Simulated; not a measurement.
# Absorption coefficient of Al₂O₃

Corundum (Al₂O₃), trigonal, space group R3̄c (No. 167); a = 4.760 Å and c = 12.996 Å. The response was computed with LDA, for independent particles, on a mesh of 8 × 8 × 8 k-points with the bands interpolated in between, with Gaussian lines of 0.17 eV full width. The curve follows from the dielectric function for the field across the optic axis.

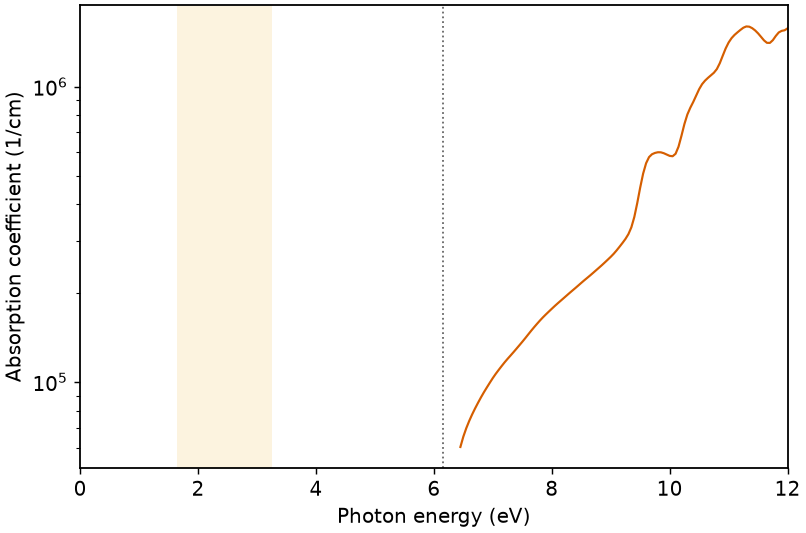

The dotted line marks the smallest vertical gap, 6.16 eV. The absorption curve is drawn from 6.4 eV on, since nearer the gap the width of the lines shapes it. At 7.5 eV the coefficient is 140000 per cm, so the intensity falls to 1/e within 73.0 nm. Visible light is shaded. All of it lies below the calculated gap, so a perfect crystal would be colourless at this level.

No excitons are included, and in a crystal with so wide a gap they dominate the measured onset. Local fields are left out too. The gap of LDA is as a rule too small: direct transitions that show just above it here may need more energy in the real crystal.

The run (SCF, optical response and bands, LDA, Al2O3, 10 atoms, k-mesh 6×6×6, cutoff 420 eV, dense mesh 8×8×8) took 27 s on 8 threads of Arm Neoverse V2, shared host.
